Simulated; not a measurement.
The molybdenum ion Mo³⁺; electrons: [Kr] 4d3 (high spin). The calculation used the in-house radial solver at this level: scalar-relativistic Kohn-Sham, exchange-only B88, spin-polarised, spherical densities, point nucleus.

```
Z 42
configuration [Kr] 4d3
relativity scalar-relativistic
functional b88,
spin polarised
nucleus point
c 137.035999084
```

Launched within a batch that task.json describes:
```bash
python run_ks.py task.json out
```

Wanted: the screened charge −r V(r) of the Kohn-Sham potential of spin up.

Close to the nucleus it reaches 41.8, near the nuclear charge 42. It falls through 22.5, midway between the nuclear and the ionic charge, at r = 0.18 bohr, and stands at 3.18 at the end of the plot (r = 5.6 bohr); the net charge is +3. The exact potential would level off one unit above the net charge.

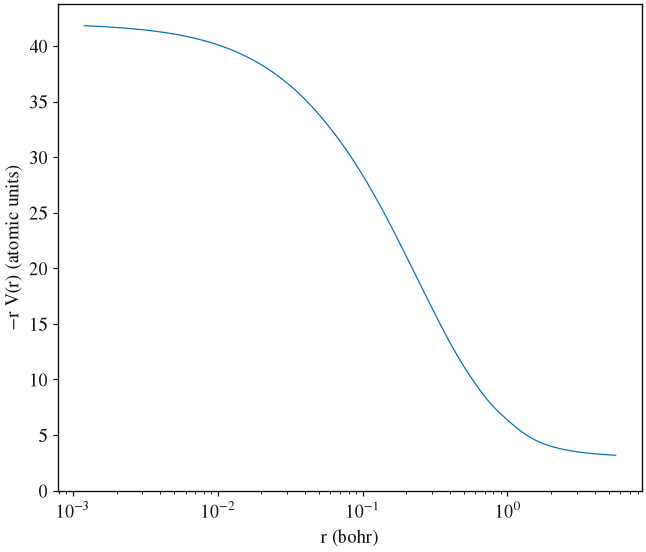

Timing: the run behind this took 0.18 s on one thread (processor not recorded).
